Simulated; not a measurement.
## Field-gradient calculation, with input and output: Sn

Sn (C2/c, 2 atoms in the cell), computed with DFT, LDA, PAW with the program's default frozen-core files, scalar-relativistic, no spin polarisation.

The structure derives from an entry of the Crystallography Open Database. It belongs to a series of runs on one base structure; here: equal xy, yz and zx shear strains of -2 %, PAW files.

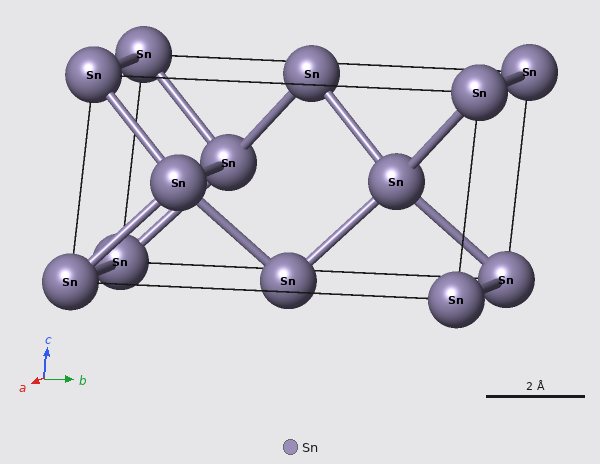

Fig. 1: The structure as given in the input (ball-and-stick view of the cell 2 times as large as that of the calculation, set on its symmetry axes, seen slightly off an axis).

**Input**
```yaml
crystal:
  lattice:
    - [-2.960915, 2.929102, 1.59065]
    - [2.929102, -2.960915, 1.59065]
    - [2.902598, 2.902598, -1.648967]
  atoms:
    - { symbol: Sn, position: [0.0, 0.0, 0.0] }
    - { symbol: Sn, position: [0.75, 0.25, 0.5] }
kpoints:
  mp_grid: { grid: [15, 15, 10] }
scf:
  occupations: { method: fermi_dirac, width: 0.05 }
hamiltonian:
  xc: lda
  pseudopotentials: { kind: paw }
output:
  forces: true
  stress: true
  eigenvalues: true
  efg: { contact_densities: true }
  write_density: true
  write_potential: true
  elf: true
  volumetric_format: npy
```

Run on 1 thread of AMD EPYC (Zen 5), 176 GiB of memory available, shared host.

Launch command:
```bash
dft run input.yaml --threads 1 --pin off --max-ram 3072MiB --backend cpu --events-out ev --progress --plain --runs-dir out
```

**What the program printed**
```
Sn: output.efg is read without spin–orbit coupling, which moves field gradients at and beside such atoms by some per cent and up to a factor of two; PAW files take it under magnetization.noncollinear and magnetization.spin_orbit
Engine: dft, x86_64-unknown-linux-gnu
Pseudopotentials: kind: paw
Pseudopotential: Sn, paw, valence charge 14, recommended cutoff 420 eV (normal), Sn.paw
Functional definition: SPW92
  exchange = slater_x
  correlation = pw_c
Crystal: 2 atoms, lattice volume = 54.080 Å³
Basis set: ecut = 420 eV, 1073 PW (Γ)
Bands: 18, of which v1, the nominal top of the filled ones, is band 14 counted from 1 (13 counted from 0)
Symmetry: 4 space group operations
Space group: C2/c (ITA 15), of the structure as read, at distance tolerance 3.8e-5 Å
k-points: 608 of 2250
Non-local potential: Sn, projectors of the file, l = 0: 2, l = 1: 2, l = 2: 2, l = 3: 2
PAW form: soft (Blöchl's): semilocal exchange-correlation on the pseudo side does not see the compensation charge
PAW frozen core: Sn, regenerated for the run's functional, and the local potential with it (the file was generated under x = pbe(κ = 0.804, μ = 0.2195149727645171), c = pbe(β = 0.06672455060314922))
PAW one-centre angular grid: Sn, 590 points (default); XC on 64 Gauss nodes
Initial density: superposition of atomic densities (neutral atoms: chi_scale 0, normalization atom), corrected by the library's trained network
Initial wavefunctions: pseudopotential atomic-orbital guess
Functional: x = slater, c = lda
SCF iter   1: F=—  HF=-11759.061093 eV  |F-HF|=—  |Δ(HF+E_count)|=         —  Δρ=6.58e-3  dr2=1.05e-2  ethr=1.77e-3  ⟨swp⟩=6.0  Hψ=56111  notcnv=0
preconditioner: auto → Kerker (q_TF=auto, 2.445 Å⁻¹)  [metal: Δε(μ)=0.001 eV  Ē_g=20.118 eV  σ=0.050 eV  W_gap=0.01  n_scr=16 (ndim 8)  ℏωp=26.7 eV  f_vac=0.000  D(μ)=1.04/eV (n_scr^D=4)]
SCF iter   2: F=—  HF=-11759.055066 eV  |F-HF|=—  |Δ(HF+E_count)|=   6.03e-3  Δρ=3.53e-3  dr2=3.14e-3  ethr=3.75e-5  ⟨swp⟩=2.1  Hψ=19496  notcnv=0  defer=4
SCF iter   3: F=—  HF=-11759.053980 eV  |F-HF|=—  |Δ(HF+E_count)|=   1.09e-3  Δρ=4.96e-4  dr2=1.92e-4  ethr=1.12e-5  ⟨swp⟩=2.0  Hψ=17019  notcnv=0  defer=4
SCF iter   4: F=—  HF=-11759.053941 eV  |F-HF|=—  |Δ(HF+E_count)|=   3.89e-5  Δρ=4.65e-4  dr2=5.69e-5  ethr=6.86e-7  ⟨swp⟩=2.0  Hψ=19474  notcnv=0  defer=4
SCF iter   5: F=—  HF=-11759.053896 eV  |F-HF|=—  |Δ(HF+E_count)|=   4.53e-5  Δρ=5.35e-5  dr2=2.71e-6  ethr=2.03e-7  ⟨swp⟩=2.0  Hψ=19331  notcnv=0  defer=4
SCF iter   6: F=—  HF=-11759.053896 eV  |F-HF|=—  |Δ(HF+E_count)|=   4.35e-8  Δρ=4.69e-5  dr2=1.29e-6  ethr=9.68e-9  ⟨swp⟩=1.0  Hψ=10939  notcnv=0  defer=4
SCF iter   7: F=-11759.053895 eV  HF=-11759.053895 eV  |F-HF|=3.11e-8  |Δ(HF+E_count)|=   6.72e-7  Δρ=7.48e-6  dr2=2.89e-8  ethr=3.57e-10  ⟨swp⟩=7.5  Hψ=72041  notcnv=0
SCF 1 converged in 7 iterations: F = -11759.053895 eV  dr2 = 2.89e-8
  greatest PAW one-centre occupation: 0.992 electrons in one spin orbital (limit 2), on the Sn atom at site 1 (counted from 0), in its partial waves of l = 2
```

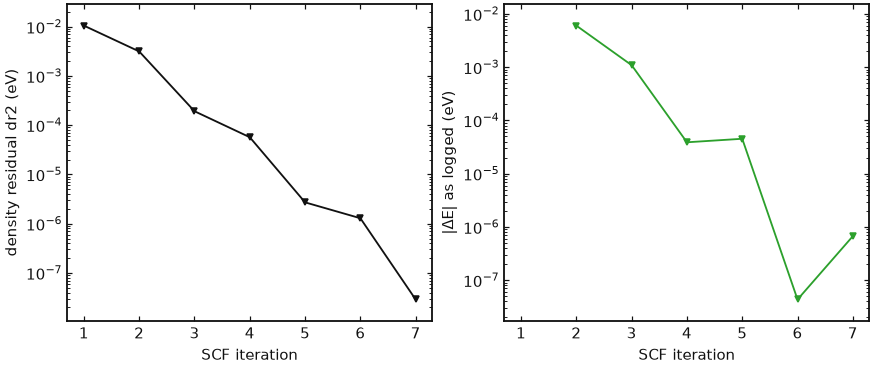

Fig. 2: Convergence of the self-consistent field: density residual dr2 and size of the energy change against the SCF iteration. The residual falls at every step.

```
SCF converged after 7 iterations
Free energy (F): -11759.053895 eV
Harris-Foulkes:  -11759.053895 eV  (|F-HF|=3.11e-8)
Internal energy: -11759.045448 eV  (E = F + TS)
E sigma→0 (E₀):  -11759.049672 eV
Entropy (-TS):   -0.008447 eV (-4.223 meV/atom)
Fermi energy:    10.431146 eV
--- Per-component energies (eV) ---
  E_band       = -170.138006
  E_kinetic    = 376.002826
  E_local      = -1705.979535  (includes V_loc(G=0)·N_el)
  E_nonlocal   = -56.134301
  E_hartree    = 1061.459172
  E_xc         = -758.556192
  E_vxc        = -197.824225  (∫ρ·V_xc dr)
  E_paw        = -7988.992374  (= ΣΔE_a)
  E_vpaw       = -709.110224  (= ΣTr[D̂ρ^β])
  E_aug_tail   = -0.000001  (compensation charges beyond the density's cutoff)
  E_ewald      = -2687.694840
  E_core_change = 0.849796  (= ΣΔE_core)
  E_smearing   = -0.008447  (= −TS)
  E_closure    = -0.000000  (closes the sum)
  Σ components = -11759.053895   (vs F -11759.053895, Δ=0.00e0)
--- Forces (eV/Å), atoms counted from 1 ---
  atom   1  Sn     0.04400734    -0.04400734     0.00000000
  atom   2  Sn    -0.04400734     0.04400734    -0.00000000
  max |Σ_I F_I| component: 1.39e-17 eV/Å
--- Stress (GPa, compression-positive) ---
       -1.321282       0.410770       0.585412
        0.410770      -1.321282       0.585412
        0.585412       0.585412      -2.525741
  P = ⅓ Tr σ = -1.7228 GPa (-17.228 kbar)
--- PAW observables at the nuclei: V_zz in 10²¹ V/m², potentials from the cell's mean, atoms counted from 1 ---
  atom   1  Sn V_zz =    +4.678604   η = 0.0089   by run symmetry: allowed
            electrostatic potential = -8174.266767 V   contact ρ = 1231487.865903 e/Å³
  atom   2  Sn V_zz =    +4.678604   η = 0.0089   by run symmetry: allowed
            electrostatic potential = -8174.266767 V   contact ρ = 1231487.865903 e/Å³
--- Band table (eV; the first three rows and the last of 608) ---
  k-point 0: bands = ["-11.0991", "-11.0099", "-10.9690", "-10.9535", "-10.8021", "-10.8017", "-10.7914", "-10.7905", "-10.7011", "-10.5907", "-0.7438", "6.6955", "8.3340", "8.6275", "13.5443", "16.5981", "16.6792", "17.1949"]
  k-point 1: bands = ["-11.0906", "-11.0115", "-10.9628", "-10.9578", "-10.8067", "-10.7979", "-10.7875", "-10.7874", "-10.7061", "-10.5996", "-0.6518", "6.0438", "8.4439", "9.0673", "14.0078", "15.8683", "16.0923", "17.1546"]
  k-point 2: bands = ["-11.0661", "-11.0151", "-10.9727", "-10.9402", "-10.8197", "-10.7886", "-10.7815", "-10.7764", "-10.7207", "-10.6239", "-0.3759", "4.8621", "8.7711", "9.7297", "14.5788", "15.0284", "15.2805", "16.8757"]
  k-point 607: bands = ["-11.0236", "-11.0236", "-10.8322", "-10.8322", "-10.8113", "-10.8113", "-10.7962", "-10.7962", "-10.7854", "-10.7854", "2.7987", "2.7987", "5.7054", "5.7054", "15.4636", "15.4636", "19.6340", "19.6340"]
```

**File rho_z.tsv**
```
# z_ang	rho[e/angstrom^3]
# format = dft-planar-average/11
# lattice	-2.960915000	2.929102000	1.590650000
# lattice	2.929102000	-2.960915000	1.590650000
# lattice	2.902598000	2.902598000	-1.648967000
# sites	2
# site	50	0.000000000	0.000000000	0.000000000
# site	50	-0.037111750	2.907896750	0.766166500
0.000000	1.003629e0
0.147457	9.355925e-1
0.294914	7.651435e-1
0.442371	5.657454e-1
0.589828	3.989113e-1
0.737286	2.879266e-1
0.884743	2.268628e-1
1.032200	2.011652e-1
1.179657	2.011652e-1
1.327114	2.268628e-1
1.474571	2.879266e-1
1.622028	3.989113e-1
1.769485	5.657454e-1
1.916943	7.651435e-1
2.064400	9.355925e-1
2.211857	1.003629e0
2.359314	9.355925e-1
2.506771	7.651435e-1
2.654228	5.657454e-1
2.801685	3.989113e-1
2.949142	2.879266e-1
3.096600	2.268628e-1
3.244057	2.011652e-1
3.391514	2.011652e-1
3.538971	2.268628e-1
3.686428	2.879266e-1
3.833885	3.989113e-1
3.981342	5.657454e-1
4.128799	7.651435e-1
4.276257	9.355925e-1
```

**File v_z.tsv**
```
# z_ang	v_es[eV]	v_tot[eV]
# format = dft-planar-average/11
# xc	lda
# density_cutoff_ev	1680
# datasets	Sn=:simpson_from_first_knot:soft:shift=-1220914
# lattice	-2.960915000	2.929102000	1.590650000
# lattice	2.929102000	-2.960915000	1.590650000
# lattice	2.902598000	2.902598000	-1.648967000
# sites	2
# site	50	0.000000000	0.000000000	0.000000000
# site	50	-0.037111750	2.907896750	0.766166500
0.000000	9.715395e0	-2.498033e0
0.147457	9.453091e0	-2.610864e0
0.294914	8.795518e0	-2.858678e0
0.442371	8.068893e0	-3.016717e0
0.589828	7.640324e0	-2.847098e0
0.737286	7.731709e0	-2.244693e0
0.884743	8.273446e0	-1.354286e0
1.032200	8.832937e0	-6.282375e-1
1.179657	8.832937e0	-6.282375e-1
1.327114	8.273446e0	-1.354286e0
1.474571	7.731709e0	-2.244693e0
1.622028	7.640324e0	-2.847098e0
1.769485	8.068893e0	-3.016717e0
1.916943	8.795518e0	-2.858678e0
2.064400	9.453091e0	-2.610864e0
2.211857	9.715395e0	-2.498033e0
2.359314	9.453091e0	-2.610864e0
2.506771	8.795518e0	-2.858678e0
2.654228	8.068893e0	-3.016717e0
2.801685	7.640324e0	-2.847098e0
2.949142	7.731709e0	-2.244693e0
3.096600	8.273446e0	-1.354286e0
3.244057	8.832937e0	-6.282375e-1
3.391514	8.832937e0	-6.282375e-1
3.538971	8.273446e0	-1.354286e0
3.686428	7.731709e0	-2.244693e0
3.833885	7.640324e0	-2.847098e0
3.981342	8.068893e0	-3.016717e0
4.128799	8.795518e0	-2.858678e0
4.276257	9.453091e0	-2.610864e0
```

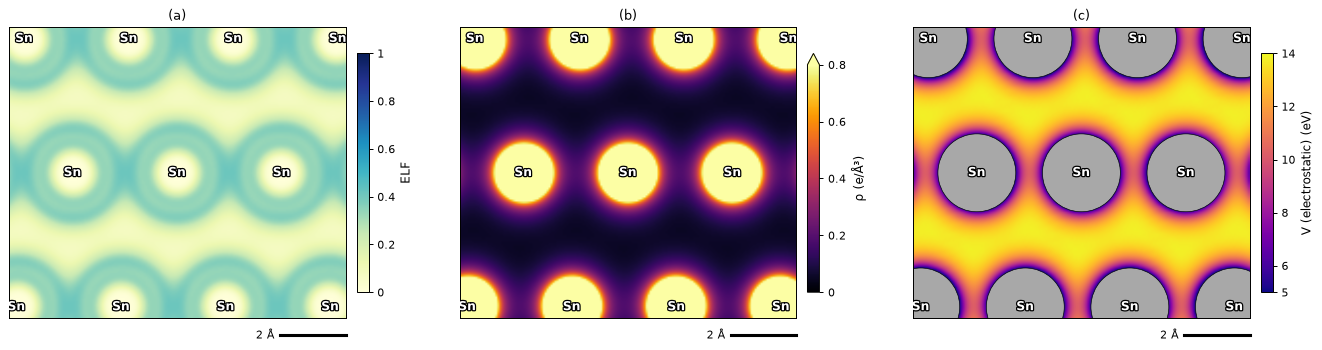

Fig. 3: (a) electron localisation function; (b) valence charge density (pseudo); (c) electrostatic potential (local pseudopotential plus Hartree) felt by an electron on the (010) plane of the conventional cell. Grey discs, where drawn, cover atomic cores. Away from the nuclei the density in this plane falls to 0.05 e/Å³ at its lowest. Outside the cores the potential energy rises away from the atoms and is highest about 2.2 Å from the nearest atoms; outside the discs it spans about 9 eV, and its zero is arbitrary. Core electrons are frozen (PAW), so the fields are smoothed inside the atomic spheres.

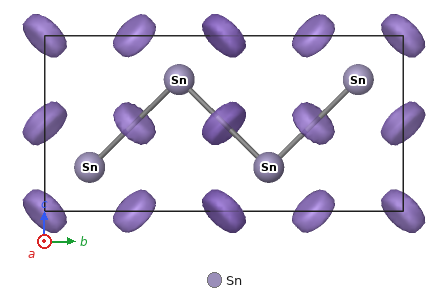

Fig. 4: Isosurface of the ELF at 0.45 (purple), seen along the a axis. Only the valence region is drawn (cores and ρ < 0.01 e/Å³ removed). Sticks mark near contacts. The outline is the cell set on symmetry axes. Along the contacts the grid gives the following. Sn–Sn (3.01 Å): the ELF is about 0.55 at the midpoint, as expected for metallic bonding. Sn–Sn (3.18 Å): the ELF is about 0.40 at the midpoint, as expected for nearly free electrons, as in a simple metal.

**Key numbers**

| quantity | value |
| --- | --- |
| outcome | converged |
| space group (tolerance 0.01 Å) | C2/c (15) |
| electrons treated | 28 |
| free energy | −11759.0539 eV |
| Fermi energy | 10.431 eV |
| pressure | −1.72 GPa |
| field gradient V_zz (10²¹ V/m²) | Sn 4.68, Sn 4.68 |
| largest force (length of the vector) | 0.062 eV/Å |
| wall time | 15 s |
| peak memory | 0.72 GiB |

**Remarks**

Warnings of the run: the field gradients leave out spin–orbit coupling.
